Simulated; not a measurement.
**Single-point calculation, with input and output: GaN**

System: GaN (4 atoms in the cell).
Method: DFT PBEsol, scalar-relativistic, plane waves, PAW, no spin polarisation.

The structure derives from a Materials Project entry. Figures and captions count atoms from 1; the log counts them from 0 in places.

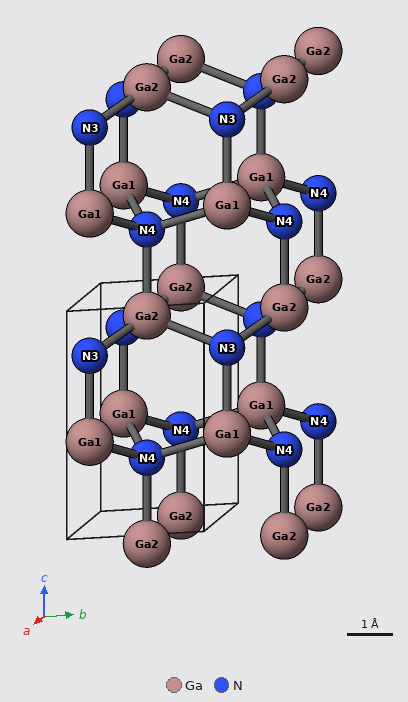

**Figure 1.** The structure (ball-and-stick view of the cell of the calculation, repeated 2 × 2 × 2, seen slightly off an axis; atoms are numbered from 1 in the order of the input). Near neighbours in the crystal (not all of them lie inside the picture): Ga has 4 N at 1.95 to 1.96 Å; N has 4 Ga at 1.95 to 1.96 Å.

**Input**
```yaml
crystal:
  lattice:
    - [3.1889304035, 0.0, 0.0]
    - [-1.5944652018, 2.7616947404, 0.0]
    - [0.0, 0.0, 5.19235725]
  atoms:
    - { symbol: Ga, position: [0.66666667, 0.33333333, 0.49908371] }
    - { symbol: Ga, position: [0.33333333, 0.66666667, 0.99908371] }
    - { symbol: "N", position: [0.66666667, 0.33333333, 0.87591629] }
    - { symbol: "N", position: [0.33333333, 0.66666667, 0.37591629] }
basis:
  ecutwfc: 420
kpoints:
  mp_grid: { grid: [6, 6, 4] }
hamiltonian:
  xc: pbesol
scf:
  occupations: { method: gaussian, width: 0.1 }
output:
  forces: true
  stress: true
  eigenvalues: true
```

Launched with:
```bash
dft run input.yaml --threads 8 --pin off --max-ram 16384MiB --backend cpu --events-out ev --progress --plain --runs-dir out
```

**Log**
```
Engine: dft, aarch64-unknown-linux-gnu
Pseudopotentials: kind: paw
Pseudopotential: Ga, paw, valence charge 13, recommended cutoff 420 eV (normal), Ga.paw
Pseudopotential: N, paw, valence charge 5, recommended cutoff 420 eV (normal), N.paw
Functional definition: PBEsol
  exchange = pbesol_x
  correlation = pbesol_c
Crystal: 4 atoms, lattice volume = 45.728 Å³
Basis set: ecut = 420 eV, 917 PW (Γ), exchange–correlation on 48×48×72 points (8 copies of the dense FFT grid, shifted against one another)
Bands: 22, of which v1, the nominal top of the filled ones, is band 18 counted from 1 (17 counted from 0)
Symmetry: 12 space group operations
Space group: P63mc (ITA 186), of the structure as read, at distance tolerance 3.6e-5 Å
k-points: 21 of 144 (time reversal used)
Non-local potential: Ga, projectors of the file, l = 0: 2, l = 1: 2, l = 2: 3, l = 3: 1
Non-local potential: N, projectors of the file, l = 0: 2, l = 1: 2, l = 2: 1
PAW form: soft (Blöchl's): semilocal exchange-correlation on the pseudo side does not see the compensation charge
PAW frozen core: Ga, regenerated for the run's functional, and the local potential with it (the file was generated under x = pbe(κ = 0.804, μ = 0.2195149727645171), c = pbe(β = 0.06672455060314922))
PAW frozen core: N, regenerated for the run's functional, and the local potential with it (the file was generated under x = pbe(κ = 0.804, μ = 0.2195149727645171), c = pbe(β = 0.06672455060314922))
PAW one-centre angular grid: Ga, 590 points (default); XC on 64 Gauss nodes
PAW one-centre angular grid: N, 110 points (default); XC on 64 Gauss nodes
Initial density: superposition of atomic densities (neutral atoms: chi_scale 0, normalization atom), corrected by the library's trained network
Initial wavefunctions: pseudopotential atomic-orbital guess
Functional: x = pbesol(κ = 0.804, μ = 0.12345679012345678), c = pbesol(β = 0.046)
SCF iter   1: F=—  HF=-8245.708483 eV  |F-HF|=—  |Δ(HF+E_count)|=         —  Δρ=1.25e-2  dr2=6.95e-2  ethr=1.77e-3  ⟨swp⟩=4.6  Hψ=1785  notcnv=0
preconditioner: auto → Resta (q_TF=auto, 2.622 Å⁻¹)  ε∞=5.0  [insulator: Δε(μ)=1.749 eV  Ē_g=16.460 eV  σ=0.100 eV  W_gap=1.00  n_scr=22 (ndim 8)  ℏωp=32.9 eV  f_vac=0.009  D(μ)=0.00/eV (n_scr^D=0)  ε∞_Penn≈5.0]
SCF iter   2: F=—  HF=-8245.688897 eV  |F-HF|=—  |Δ(HF+E_count)|=   1.96e-2  Δρ=1.84e-3  dr2=1.59e-3  ethr=1.93e-4  ⟨swp⟩=2.1  Hψ=809  notcnv=0
SCF iter   3: F=—  HF=-8245.688715 eV  |F-HF|=—  |Δ(HF+E_count)|=   1.82e-4  Δρ=8.69e-4  dr2=2.57e-4  ethr=4.40e-6  ⟨swp⟩=2.1  Hψ=597  notcnv=0
SCF iter   4: F=—  HF=-8245.688738 eV  |F-HF|=—  |Δ(HF+E_count)|=   2.22e-5  Δρ=1.54e-4  dr2=1.22e-5  ethr=7.14e-7  ⟨swp⟩=2.0  Hψ=840  notcnv=0
SCF iter   5: F=—  HF=-8245.688715 eV  |F-HF|=—  |Δ(HF+E_count)|=   2.23e-5  Δρ=1.04e-4  dr2=3.12e-6  ethr=3.39e-8  ⟨swp⟩=2.0  Hψ=836  notcnv=0
SCF iter   6: F=—  HF=-8245.688717 eV  |F-HF|=—  |Δ(HF+E_count)|=   1.92e-6  Δρ=1.99e-5  dr2=1.31e-7  ethr=8.67e-9  ⟨swp⟩=2.8  Hψ=840  notcnv=0
SCF iter   7: F=-8245.688717 eV  HF=-8245.688717 eV  |F-HF|=5.16e-9  |Δ(HF+E_count)|=   7.76e-8  Δρ=3.02e-6  dr2=4.10e-9  ethr=2.78e-10  ⟨swp⟩=4.0  Hψ=1577  notcnv=0
SCF 1 converged in 7 iterations: F = -8245.688717 eV  dr2 = 4.10e-9
  greatest PAW one-centre occupation: 0.995 electrons in one spin orbital (limit 2), on the Ga atom at site 1 (counted from 0), in its partial waves of l = 2
```

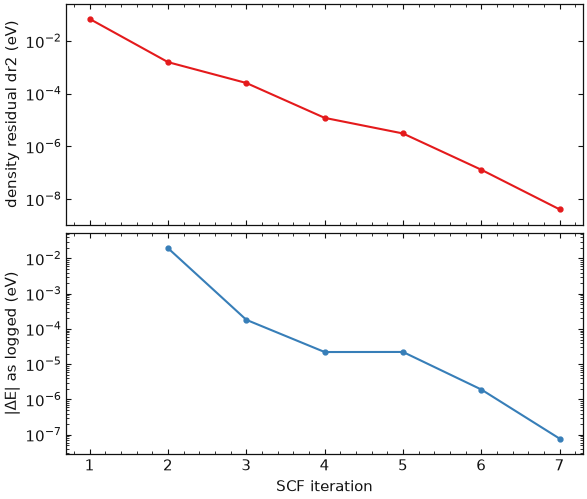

**Figure 2.** Convergence of the self-consistent field: density residual dr2 and size of the energy change against the SCF iteration. The residual falls at every step.

```
SCF converged after 7 iterations
Free energy (F): -8245.688717 eV
Harris-Foulkes:  -8245.688717 eV  (|F-HF|=5.16e-9)
Internal energy: -8245.688717 eV  (E = F + TS)
E sigma→0 (E₀):  -8245.688717 eV
Fermi energy:    10.466145 eV
--- Per-component energies (eV) ---
  E_band       = -15.671113
  E_kinetic    = 493.117196
  E_local      = -3905.798507  (includes V_loc(G=0)·N_el)
  E_nonlocal   = 951.043420
  E_hartree    = 1794.030134
  E_xc         = -255.231696
  E_vxc        = -267.538158  (∫ρ·V_xc dr)
  E_paw        = -4152.126517  (= ΣΔE_a)
  E_vpaw       = -874.556208  (= ΣTr[D̂ρ^β])
  E_aug_tail   = 0.000113  (compensation charges beyond the density's cutoff)
  E_ewald      = -3172.505015
  E_core_change = 1.782153  (= ΣΔE_core)
  E_smearing   = -0.000000  (= −TS)
  E_closure    = 0.000000  (closes the sum)
  Σ components = -8245.688717   (vs F -8245.688717, Δ=0.00e0)
--- Forces (eV/Å), atoms counted from 1 ---
  atom   1  Ga    -0.00000000    -0.00000000     0.00559050
  atom   2  Ga     0.00000000     0.00000000     0.00559050
  atom   3  N     -0.00000000    -0.00000000    -0.00559315
  atom   4  N      0.00000000     0.00000000    -0.00559315
  max |Σ_I F_I| component: 5.30e-6 eV/Å
--- Stress (GPa, compression-positive) ---
       -1.034127      -0.000000      -0.000000
       -0.000000      -1.034127       0.000000
       -0.000000       0.000000      -0.970246
  P = ⅓ Tr σ = -1.0128 GPa (-10.128 kbar)
--- Band table (eV; the first three rows and the last of 21) ---
  k-point 0: bands = ["-6.4200", "-5.5057", "-3.9363", "-3.9214", "-3.9214", "-3.8607", "-3.8607", "-3.6693", "-3.6693", "-3.5709", "-3.5709", "-2.3002", "2.4283", "8.4999", "8.4999", "9.5050", "9.5433", "9.5433", "11.3853", "13.7026", "18.6257", "19.3233"]
  k-point 1: bands = ["-6.2430", "-5.5781", "-3.9178", "-3.9178", "-3.8797", "-3.8745", "-3.8745", "-3.6499", "-3.6499", "-3.5807", "-3.5807", "-2.8594", "3.4917", "7.9891", "8.6465", "8.6465", "9.3840", "9.3840", "12.5935", "13.8119", "18.2336", "18.9568"]
  k-point 2: bands = ["-5.8541", "-5.8541", "-3.9010", "-3.9010", "-3.9010", "-3.9010", "-3.6108", "-3.6108", "-3.6108", "-3.6108", "-3.5833", "-3.5833", "5.6729", "5.6729", "9.0089", "9.0089", "9.0089", "9.0089", "13.7139", "13.7139", "17.8958", "17.8958"]
  k-point 20: bands = ["-5.3353", "-5.3353", "-3.8030", "-3.8030", "-3.7867", "-3.7867", "-3.6488", "-3.6488", "-3.6244", "-3.6244", "-1.8472", "-1.8472", "3.3335", "3.3335", "5.2975", "5.2975", "8.0589", "8.0589", "15.8551", "15.8551", "16.7360", "16.7360"]
```

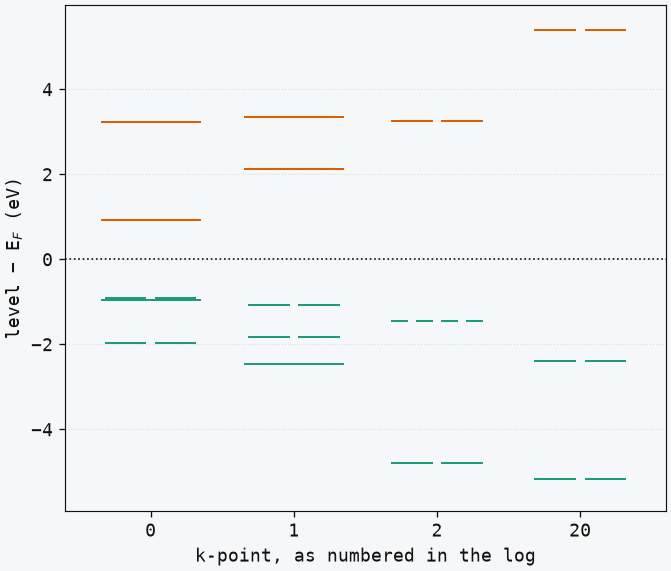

**Figure 3.** Kohn–Sham levels near the Fermi level (dotted) at the few k-points that the log prints; levels within 0.02 eV of each other stand side by side. Among these points the highest filled and lowest empty levels are 1.84 eV apart, which is the gap on the mesh.

**Key numbers**

| quantity | value |
| --- | --- |
| outcome | converged |
| space group (tolerance 0.01 Å) | P6₃mc (186) |
| electrons treated | 36 |
| free energy | −8245.6887 eV |
| Fermi energy | 10.466 eV |
| gap on the k-point mesh | 1.84 eV |
| pressure | −1.01 GPa |
| largest force (length of the vector) | 0.006 eV/Å |
| hardware | 8 threads of Arm Neoverse V1, 112 GiB of memory available, shared host |
| wall time | 0.55 s (CPU time 2.7 s) |
| peak memory | 0.37 GiB |
